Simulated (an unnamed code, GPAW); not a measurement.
## GeS (model structure) sheet: optical absorption

A sheet has no bulk dielectric constant, so the results for GeS (model structure) are given per area. The structure is a model built here, which may or may not match a known phase. The cell is first relaxed with the unnamed code.

Calculated with GPAW 26.7.0; DFT, revPBE, plane-wave PAW (GPAW data sets), scalar-relativistic, RPA, optical limit.

## 1. The structure

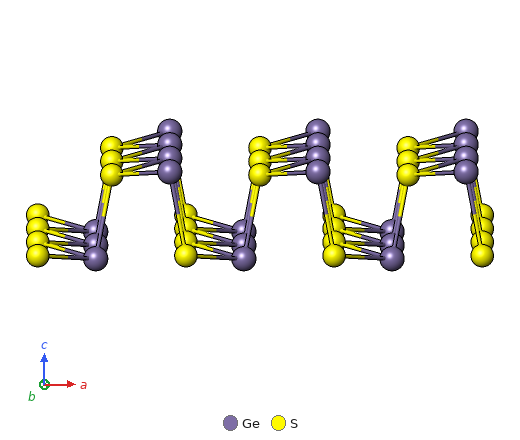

The cell as given, nearly edge on (germanium purple, sulfur yellow). 3×3×1 cells are drawn. Some periodic images of atoms are drawn too.

The cell holds 4 atoms: 2 Ge and 2 S. Cell: a = 4.134 Å, b = 3.605 Å, c = 29.054 Å, α = 90.0°, β = 90.0°, γ = 90.0°. All Se replaced by S in a single layer of GeSe. Vacuum lies along c. The height across the vacuum is the one that the program set for its solve, not the one typed.

## 2. Relaxation

Spectra hang on bond lengths, so the cell is first brought to its minimum.

This step: DFT, revPBE, plane-wave PAW, default files, scalar-relativistic, relaxation (unnamed code).

Contents of input.yaml:

```yaml
crystal:
  lattice:
    - [4.133625, 0.0, 0.0]
    - [0.0, 3.605125, 0.0]
    - [0.0, 0.0, 18.78382]
  atoms:
    - { symbol: Ge, position: [0.891, 0.0, 0.56993333] }
    - { symbol: Ge, position: [0.391, 0.5, 0.43006667] }
    - { symbol: S, position: [0.0, 0.0, 0.44470388] }
    - { symbol: S, position: [0.5, 0.5, 0.55529612] }
  periodic: [true, true, false]
kpoints:
  mp_grid: { grid: [6, 6, 1] }
scf:
  occupations: { method: fermi_dirac, width: 0.05 }
hamiltonian:
  xc: revpbe
output:
  forces: true
  stress: true
relax:
  f_tol: 0.02
  max_steps: 50
  cell: {}
```

Command:

```console
$ dft run input.yaml --threads 1 --pin off --max-ram 4096MiB --backend cpu --events-out ev --progress --plain --runs-dir out
```

Numbers of over 12 decimals in the logs are rounded to 6 here.

Output:

```text
Warning: crystal.periodic: the lattice vector that does not repeat stood 0.000° off the slab's normal, 18.784 Å along it as the deck builds it. The run solves the slab on a vector along the normal, 29.054 Å long, with every atom where it was (on the deck's vector they left 16.16 Å outside them, and the widest stretch free of ions among them is 2.08 Å). A fractional position that the run reports is one of the run's ce [...]
crystal.periodic: the lattice vector that does not repeat stood 0.000° off the slab's normal, 18.784 Å along it as the deck builds it. The run solves the slab on a vector along the normal, 29.054 Å long, with every atom where it was (on the deck's vector they left 16.16 Å outside them, and the widest stretch free of ions among them is 2.08 Å). A fractional position that the run reports is one of the run's cell, which [...]
Engine: dft, x86_64-unknown-linux-gnu
Pseudopotentials: kind: paw
Pseudopotential: Ge, paw, valence charge 14, recommended cutoff 420 eV (normal), Ge.paw
Pseudopotential: S, paw, valence charge 6, recommended cutoff 420 eV (normal), S.paw
Functional definition: revPBE
  parameter kappa = 1.245
  parameter beta = 0.066725
  exchange = pbe_x(kappa = kappa, mu = beta*pi^2/3)
  correlation = pbe_c(beta = beta)
Crystal: 4 atoms, lattice volume = 432.976 Å³
Basis set: ecut = 420 eV, 8349 PW (Γ), exchange–correlation on 60×50×400 points (8 copies of the dense FFT grid, shifted against one another)
Bands: 24, of which v1, the nominal top of the filled ones, is band 20 counted from 1 (19 counted from 0)
Symmetry: 4 space group operations
Space group: Pmn21 (ITA 31), of the structure as read, at distance tolerance 7.6e-5 Å
k-points: 16 of 36 (time reversal used)
Non-local potential: Ge, projectors of the file, l = 0: 2, l = 1: 2, l = 2: 3, l = 3: 1
Non-local potential: S, projectors of the file, l = 0: 2, l = 1: 2, l = 2: 2
PAW form: soft (Blöchl's): semilocal exchange-correlation on the pseudo side does not see the compensation charge
PAW frozen core: Ge, regenerated for the run's functional, and the local potential with it (the file was generated under x = pbe(κ = 0.804, μ = 0.219515), c = pbe(β = 0.066725))
PAW frozen core: S, regenerated for the run's functional, and the local potential with it (the file was generated under x = pbe(κ = 0.804, μ = 0.219515), c = pbe(β = 0.066725))
PAW one-centre angular grid: Ge, 590 points (default); XC on 64 Gauss nodes
PAW one-centre angular grid: S, 110 points (default); XC on 64 Gauss nodes
Initial density: superposition of atomic densities (neutral atoms: chi_scale 0, normalization atom), corrected by the library's trained network
Initial wavefunctions: pseudopotential atomic-orbital guess
Functional: x = revpbe(κ = 1.245, μ = 0.219515), c = pbe(β = 0.066725)
SCF iter   1: F=—  HF=-10408.123683 eV  |F-HF|=—  |Δ(HF+E_count)|=         —  Δρ=1.27e-3  dr2=1.23e-2  ethr=1.77e-3  ⟨swp⟩=9.8  Hψ=2301  notcnv=0
preconditioner: auto → Resta (q_TF=auto, 1.834 Å⁻¹)  ε∞=1.8  [insulator: Δε(μ)=1.408 eV  Ē_g=8.925 eV  σ=0.050 eV  W_gap=1.00  n_scr=44 (ndim 8)  ℏωp=8.0 eV  f_vac=0.770  D(μ)=0.00/eV (n_scr^D=0)  ε∞_Penn≈1.8  vacuum switching on, ρ_ref=5.8e-3 e/Å³]
SCF iter   2: F=—  HF=-10408.120543 eV  |F-HF|=—  |Δ(HF+E_count)|=   3.14e-3  Δρ=5.79e-4  dr2=2.02e-3  ethr=3.06e-5  ⟨swp⟩=3.8  Hψ=1134  notcnv=0
SCF iter   3: F=—  HF=-10408.120933 eV  |F-HF|=—  |Δ(HF+E_count)|=   3.90e-4  Δρ=1.73e-4  dr2=2.30e-4  ethr=5.05e-6  ⟨swp⟩=3.1  Hψ=787  notcnv=0
SCF iter   4: F=—  HF=-10408.120968 eV  |F-HF|=—  |Δ(HF+E_count)|=   3.46e-5  Δρ=5.17e-5  dr2=1.87e-5  ethr=5.75e-7  ⟨swp⟩=2.7  Hψ=751  notcnv=0
SCF iter   5: F=—  HF=-10408.120923 eV  |F-HF|=—  |Δ(HF+E_count)|=   4.50e-5  Δρ=1.94e-5  dr2=1.49e-6  ethr=4.67e-8  ⟨swp⟩=2.9  Hψ=791  notcnv=0
SCF iter   6: F=—  HF=-10408.120920 eV  |F-HF|=—  |Δ(HF+E_count)|=   2.90e-6  Δρ=5.96e-6  dr2=2.10e-7  ethr=3.73e-9  ⟨swp⟩=3.1  Hψ=779  notcnv=0
SCF iter   7: F=-10408.120920 eV  HF=-10408.120920 eV  |F-HF|=1.76e-8  |Δ(HF+E_count)|=   3.41e-8  Δρ=1.37e-6  dr2=1.22e-8  ethr=2.50e-10  ⟨swp⟩=6.2  Hψ=1725  notcnv=0
SCF 1 converged in 7 iterations: F = -10408.120920 eV  dr2 = 1.22e-8
  greatest PAW one-centre occupation: 0.998 electrons in one spin orbital (limit 2), on the Ge atom at site 1 (counted from 0), in its partial waves of l = 2
relax step   1: F+E_penalty+E_count = -10408.12092014 eV  Δ(F+E_penalty+E_count) = +0.000e0 eV  max|allowed force component| = 2.530e-1 eV/Å  Δτ_max = 0.0000 Å  P = +3.779 N/m  Ω = 432.976 Å³  fix = [c, alpha, beta]  reactions: c +0.000 N/m  (7 SCF iters, dr2 threshold 1.00e-7 eV, accepted)
Crystal: 4 atoms, lattice volume = 462.911 Å³
Basis set: ecut = 420 eV, 9071 PW (Γ), exchange–correlation on 60×50×400 points (8 copies of the dense FFT grid, shifted against one another)
Initial density: handed on by an earlier stage of this run
Initial wavefunctions: those handed on with the density
iter 1 solved again at ethr=2.58e-5 eV; its pass at ethr=3.10e-3 eV (dr2=1.03e-2 eV) is discarded
SCF iter   1: F=—  HF=-10408.264870 eV  |F-HF|=—  |Δ(HF+E_count)|=         —  Δρ=1.40e-3  dr2=1.06e-2  ethr=2.58e-5  ⟨swp⟩=3.6  Hψ=2917  notcnv=0
preconditioner: auto → Resta (q_TF=auto, 1.814 Å⁻¹)  ε∞=1.8  [insulator: Δε(μ)=1.742 eV  Ē_g=8.654 eV  σ=0.050 eV  W_gap=1.00  n_scr=48 (ndim 8)  ℏωp=7.7 eV  f_vac=0.775  D(μ)=0.00/eV (n_scr^D=0)  ε∞_Penn≈1.8  vacuum switching on, ρ_ref=5.4e-3 e/Å³]
SCF iter   2: F=—  HF=-10408.263823 eV  |F-HF|=—  |Δ(HF+E_count)|=   1.05e-3  Δρ=7.40e-4  dr2=2.11e-3  ethr=2.58e-5  ⟨swp⟩=2.0  Hψ=508  notcnv=0
SCF iter   3: F=—  HF=-10408.264106 eV  |F-HF|=—  |Δ(HF+E_count)|=   2.83e-4  Δρ=2.17e-4  dr2=4.03e-4  ethr=5.28e-6  ⟨swp⟩=2.6  Hψ=585  notcnv=0
SCF iter   4: F=—  HF=-10408.264106 eV  |F-HF|=—  |Δ(HF+E_count)|=   2.20e-7  Δρ=5.18e-5  dr2=1.29e-5  ethr=1.01e-6  ⟨swp⟩=2.8  Hψ=576  notcnv=0
SCF iter   5: F=—  HF=-10408.264031 eV  |F-HF|=—  |Δ(HF+E_count)|=   7.52e-5  Δρ=2.05e-5  dr2=2.02e-6  ethr=3.21e-8  ⟨swp⟩=3.1  Hψ=731  notcnv=0
SCF iter   6: F=-10408.264031 eV  HF=-10408.264031 eV  |F-HF|=1.09e-7  |Δ(HF+E_count)|=   5.27e-7  Δρ=3.73e-6  dr2=4.79e-8  ethr=1.00e-9  ⟨swp⟩=6.3  Hψ=1648  notcnv=0
SCF 2 converged in 6 iterations: F = -10408.264031 eV  dr2 = 4.79e-8
  greatest PAW one-centre occupation: 0.998 electrons in one spin orbital (limit 2), on the Ge atom at site 0 (counted from 0), in its partial waves of l = 2
[...]
[... from here on, the SCF cycles and remarks between the steps are left out ...]
relax step   4: F+E_penalty+E_count = -10408.29730743 eV  Δ(F+E_penalty+E_count) = -7.849e-3 eV  max|allowed force component| = 7.154e-2 eV/Å  Δτ_max = 0.0167 Å  P = +0.051 N/m  Ω = 483.718 Å³  energy of the carried Pulay correction = -1.171e-3 eV  fix = [c, alpha, beta]  reactions: c +0.000 N/m  (5 SCF iters, dr2 threshold 3.15e-7 eV, accepted)
relax step   5: F+E_penalty+E_count = -10408.30255502 eV  Δ(F+E_penalty+E_count) = -5.248e-3 eV  max|allowed force component| = 1.069e-1 eV/Å  Δτ_max = 0.0643 Å  P = -0.238 N/m  Ω = 495.364 Å³  energy of the carried Pulay correction = -1.422e-3 eV  fix = [c, alpha, beta]  reactions: c -0.000 N/m  (6 SCF iters, dr2 threshold 3.20e-7 eV, accepted)
relax step   6: F+E_penalty+E_count = -10408.30206697 eV  Δ(F+E_penalty+E_count) = +4.881e-4 eV  max|allowed force component| = 1.049e-1 eV/Å  Δτ_max = 0.0324 Å  P = +0.007 N/m  Ω = 502.066 Å³  energy of the carried Pulay correction = -1.564e-3 eV  fix = [c, alpha, beta]  (6 SCF iters, dr2 threshold 4.00e-7 eV, rejected (line search))
relax step   7: F+E_penalty+E_count = -10408.30605460 eV  Δ(F+E_penalty+E_count) = -3.500e-3 eV  max|allowed force component| = 1.941e-2 eV/Å  Δτ_max = 0.0194 Å  P = -0.001 N/m  Ω = 494.465 Å³  energy of the carried Pulay correction = -1.403e-3 eV  fix = [c, alpha, beta]  reactions: c +0.000 N/m  (9 SCF iters, accepted)
relax step   8: F+E_penalty+E_count = -10408.31317258 eV  Δ(F+E_penalty+E_count) = -7.118e-3 eV  max|allowed force component| = 1.987e-2 eV/Å  Δτ_max = 0.0000 Å  P = +0.106 N/m  Ω = 494.465 Å³  fix = [c, alpha, beta]  reactions: c +0.000 N/m  stress off target by 2.10e-1 N/m on what of the cell is left free  SCF on the basis re-selected at this cell (its energy is not comparable with the rows above)  (10 SCF iters)
relax step   9: F+E_penalty+E_count = -10408.31557010 eV  Δ(F+E_penalty+E_count) = -2.398e-3 eV  max|allowed force component| = 4.322e-3 eV/Å  Δτ_max = 0.0108 Å  P = +0.073 N/m  Ω = 498.524 Å³  energy of the carried Pulay correction = -8.474e-5 eV  fix = [c, alpha, beta]  reactions: c +0.000 N/m  (5 SCF iters, dr2 threshold 6.90e-8 eV, accepted)
relax step  10: F+E_penalty+E_count = -10408.31768864 eV  Δ(F+E_penalty+E_count) = -2.119e-3 eV  max|allowed force component| = 1.397e-2 eV/Å  Δτ_max = 0.0303 Å  P = +0.052 N/m  Ω = 508.247 Å³  energy of the carried Pulay correction = -3.254e-4 eV  fix = [c, alpha, beta]  reactions: c +0.000 N/m  (6 SCF iters, dr2 threshold 3.24e-8 eV, accepted)
relax step  11: F+E_penalty+E_count = -10408.31777010 eV  Δ(F+E_penalty+E_count) = -8.146e-5 eV  max|allowed force component| = 4.340e-3 eV/Å  Δτ_max = 0.0030 Å  P = +0.002 N/m  Ω = 507.815 Å³  energy of the carried Pulay correction = -3.134e-4 eV  fix = [c, alpha, beta]  reactions: c -0.000 N/m  (5 SCF iters, dr2 threshold 6.04e-9 eV, accepted)
Basis set: ecut = 420 eV, 9825 PW (Γ), exchange–correlation on 72×50×400 points (8 copies of the dense FFT grid, shifted against one another)
iter 1 solved again at ethr=1.48e-6 eV; its pass at ethr=3.10e-3 eV (dr2=5.91e-4 eV) is discarded
SCF iter   1: F=—  HF=-10408.282886 eV  |F-HF|=—  |Δ(HF+E_count)|=         —  Δρ=3.66e-4  dr2=4.28e-5  ethr=1.48e-6  ⟨swp⟩=4.8  Hψ=3494  notcnv=0
preconditioner: auto → Resta (q_TF=auto, 1.786 Å⁻¹)  ε∞=1.7  [insulator: Δε(μ)=1.983 eV  Ē_g=8.517 eV  σ=0.050 eV  W_gap=1.00  n_scr=44 (ndim 8)  ℏωp=7.4 eV  f_vac=0.774  D(μ)=0.00/eV (n_scr^D=0)  ε∞_Penn≈1.7  vacuum switching on, ρ_ref=5.3e-3 e/Å³]
SCF iter   2: F=—  HF=-10408.305609 eV  |F-HF|=—  |Δ(HF+E_count)|=   2.27e-2  Δρ=1.83e-4  dr2=7.55e-6  ethr=1.07e-7  ⟨swp⟩=3.4  Hψ=762  notcnv=0
SCF iter   3: F=—  HF=-10408.313927 eV  |F-HF|=—  |Δ(HF+E_count)|=   8.32e-3  Δρ=9.17e-5  dr2=3.55e-6  ethr=1.89e-8  ⟨swp⟩=3.6  Hψ=681  notcnv=0
SCF iter   4: F=—  HF=-10408.317627 eV  |F-HF|=—  |Δ(HF+E_count)|=   3.70e-3  Δρ=2.47e-5  dr2=1.31e-6  ethr=8.88e-9  ⟨swp⟩=3.0  Hψ=621  notcnv=0
SCF iter   5: F=—  HF=-10408.318103 eV  |F-HF|=—  |Δ(HF+E_count)|=   4.75e-4  Δρ=4.36e-6  dr2=1.47e-7  ethr=3.28e-9  ⟨swp⟩=2.9  Hψ=571  notcnv=0
SCF iter   6: F=—  HF=-10408.318110 eV  |F-HF|=—  |Δ(HF+E_count)|=   7.80e-6  Δρ=1.11e-6  dr2=5.64e-9  ethr=3.68e-10  ⟨swp⟩=2.7  Hψ=614  notcnv=0
SCF iter   7: F=—  HF=-10408.318111 eV  |F-HF|=—  |Δ(HF+E_count)|=   9.46e-7  Δρ=2.75e-7  dr2=4.04e-10  ethr=1.41e-11  ⟨swp⟩=3.2  Hψ=780  notcnv=0
SCF iter   8: F=—  HF=-10408.318111 eV  |F-HF|=—  |Δ(HF+E_count)|=   6.69e-8  Δρ=1.10e-7  dr2=4.26e-11  ethr=1.01e-12  ⟨swp⟩=2.9  Hψ=792  notcnv=0
SCF iter   9: F=-10408.318111 eV  HF=-10408.318111 eV  |F-HF|=1.04e-9  |Δ(HF+E_count)|=   1.79e-9  Δρ=2.76e-8  dr2=3.99e-12  ethr=1.00e-12  ⟨swp⟩=8.0  Hψ=2190  notcnv=0
SCF 12 converged in 9 iterations: F = -10408.318111 eV  dr2 = 3.99e-12
relax step  12: F+E_penalty+E_count = -10408.31811146 eV  Δ(F+E_penalty+E_count) = -3.414e-4 eV  max|allowed force component| = 4.392e-3 eV/Å  Δτ_max = 0.0000 Å  P = +0.001 N/m  Ω = 507.815 Å³  fix = [c, alpha, beta]  reactions: c -0.000 N/m  stress off target by 5.36e-3 N/m on what of the cell is left free  SCF on the basis re-selected at this cell (its energy is not comparable with the rows above)  (9 SCF iters)
basis re-selected at this cell: Δ(F+E_penalty+E_count) = -3.414e-4 eV, ΔP = -0.001 N/m vs the last step (what re-selecting the basis moved, of the pressure what is left beyond the Pulay correction that the steps carried, after the strain that the cell walked since its last selection, with what the two solves' SCF thresholds leave and, on support functions, any second-order correction that the steps lacked; it is no measure of the basis error at this ecutwfc). The dense FFT grid was sized anew with the basis: this SCF ran on 36×25×200 points, the steps before it on 32×25×200, so part of this shift can come from that change (see relax.cell in the input reference). [rest of the remark cut]
SCF converged after 9 iterations
Free energy (F): -10408.318111 eV
Harris-Foulkes:  -10408.318111 eV  (|F-HF|=1.04e-9)
Internal energy: -10408.318111 eV  (E = F + TS)
E sigma→0 (E₀):  -10408.318111 eV
Fermi energy:    -4.153115 eV
--- Per-component energies (eV) ---
  E_band       = -790.184678
  E_kinetic    = 429.129717
  E_local      = -53202.809302  (includes V_loc(G=0)·N_el)
  E_nonlocal   = 884.364760
  E_hartree    = 26007.148911
  E_xc         = -343.494882
  E_vxc        = -299.887888  (∫ρ·V_xc dr)
  E_paw        = -5243.072156  (= ΣΔE_a)
  E_vpaw       = -615.280213  (= ΣTr[D̂ρ^β])
  E_aug_tail   = 0.000633  (compensation charges beyond the density's cutoff)
  E_ewald      = 21060.730334
  E_core_change = -0.316125  (= ΣΔE_core)
  E_smearing   = -0.000000  (= −TS)
  E_closure    = 0.000000  (closes the sum)
  Σ components = -10408.318111   (vs F -10408.318111, Δ=0.00e0)
--- Forces (eV/Å), atoms counted from 1 ---
  atom   1  Ge    -0.00439159     0.00000000    -0.00154947
  atom   2  Ge    -0.00439159     0.00000000     0.00154947
  atom   3  S      0.00439206    -0.00000000    -0.00120532
  atom   4  S      0.00439206    -0.00000000     0.00120532
  max |Σ_I F_I| component: 9.32e-7 eV/Å
--- 2D stress c σ (N/m, compression-positive) ---
       -0.003123       0.000000      -0.000000
        0.000000       0.005361       0.000000
       -0.000000       0.000000      -0.000000
  P = ½ c Tr σ = 0.0011 N/m
--- Relaxed structure (10 steps of the walk, 9 accepted, 2 SCFs on fresh bases) ---
  F+E_penalty+E_count = -10408.31811146 eV   max|allowed force component| = 4.392e-3 eV/Å   (the final SCF, on the basis selected at the relaxed cell)
  cell:  # Å, volume = 507.8149 Å³
    - [4.829478, -3.9512763567315556e-17, 0]
    - [-3.446090338519302e-17, 3.619032, 0]
    - [0, 0, 29.054460]
  atoms:
    - { symbol: Ge, position: [0.864480, 1.6879811543844108e-18, 0.368037] }
    - { symbol: Ge, position: [0.364480, 0.500000, 0.278467] }
    - { symbol: S, position: [0.026520, -1.6879811543844085e-18, 0.288145] }
    - { symbol: S, position: [0.526520, 0.500000, 0.358359] }
```

The job ended after 4.1 min (1 thread of AMD EPYC 7R43, shared host; peak memory 0.63 GiB).

With the open boundary the program solves in a cell lengthened to 29.1 Å along the normal; volumes below are of that cell.

Step by step:

| step | energy less that of the first step (eV) | largest force component (eV/Å) | volume (Å³) |
| --- | --- | --- | --- |
| 1 | 0.0000 | 0.2530 | 432.98 |
| 2 | -0.1431 | 0.1187 | 462.91 |
| 3 | -0.1685 | 0.0314 | 477.66 |
| 4 | -0.1764 | 0.0715 | 483.72 |
| 5 | -0.1816 | 0.1069 | 495.36 |
| 6 | -0.1811 | 0.1049 | 502.07 |
| 7 | -0.1851 | 0.0194 | 494.47 |
| 8* | -0.1923 | 0.0199 | 494.47 |
| 9 | -0.1947 | 0.0043 | 498.52 |
| 10 | -0.1968 | 0.0140 | 508.25 |
| 11 | -0.1969 | 0.0043 | 507.81 |
| 12* | -0.1972 | 0.0044 | 507.81 |

Relaxation steps marked * repeat the geometry before them on a plane-wave basis chosen anew for their cell, so energy and pressure can jump there. Relaxation step 6 was tried and not accepted.

Forces are held to the 4 operations that the run works with; a distortion that breaks them can't arise in this run.

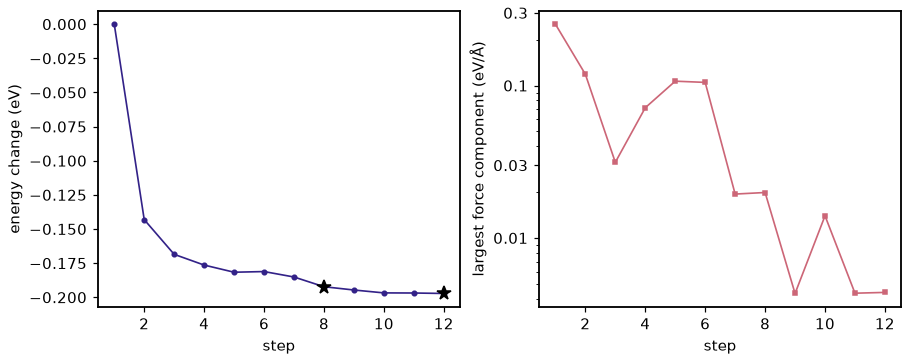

Energy and largest force along the relaxation. Stars mark steps on a basis chosen anew.

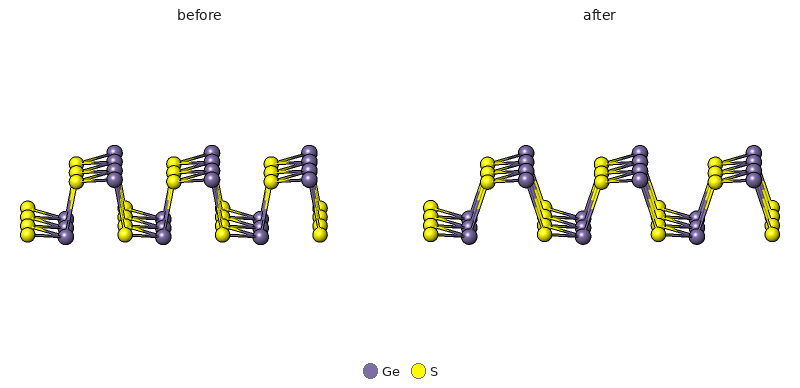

The structure before and after the relaxation, drawn at the same scale.

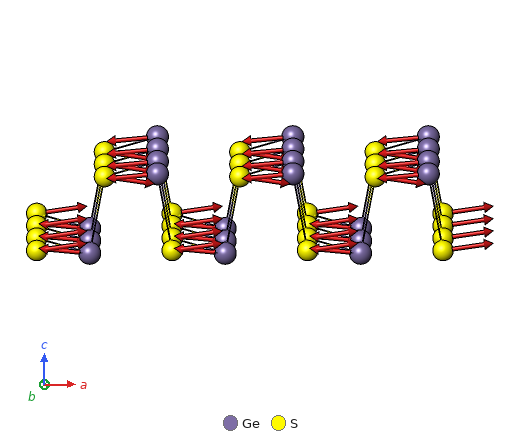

Displacements in the relaxation, exaggerated, measured against the changing cell; the longest in the cell stands for 0.13 Å. 3×3×1 cells are drawn. Some periodic images of atoms are drawn too.

| cell as run | before | after | change |
| --- | --- | --- | --- |
| a (Å) | 4.134 | 4.829 | +16.8 % |
| b (Å) | 3.605 | 3.619 | +0.4 % |

The atoms that moved most (Å, along periodic axes as changes of fractional coordinates times the final cell, across vacuum about the mean position):

| atom | dx | dy | dz | length |
| --- | --- | --- | --- | --- |
| S3 | 0.128 | 0.000 | 0.019 | 0.129 |
| S4 | 0.128 | 0.000 | -0.019 | 0.129 |
| Ge1 | -0.128 | 0.000 | -0.012 | 0.129 |
| Ge2 | -0.128 | 0.000 | 0.012 | 0.129 |

The relaxed structure:

```
Ge S
1.0
     4.82948    0.00000    0.00000
     0.00000    3.61903    0.00000
     0.00000    0.00000   29.05446
Ge S
2 2
Cartesian
  4.1750 0.0000 10.6931
  1.7602 1.8095 8.0907
  0.1281 0.0000 8.3719
  2.5428 1.8095 10.4119
```

The relaxation ends with a largest force component of 0.0044 eV/Å.

[end of part 1 of 2]

[Machine, clock and banner lines and Python warnings are left out of the logs.]

[Logs are printed without paths, hosts, clocks, repeated set-up lines and the standing remarks that a program may print on its own settings, such as how far it seeks lower states.]

[Hosts, paths, dates, database ids (printed as entryN), source tags and the programs' standing remarks are cut or masked in the printed files.]
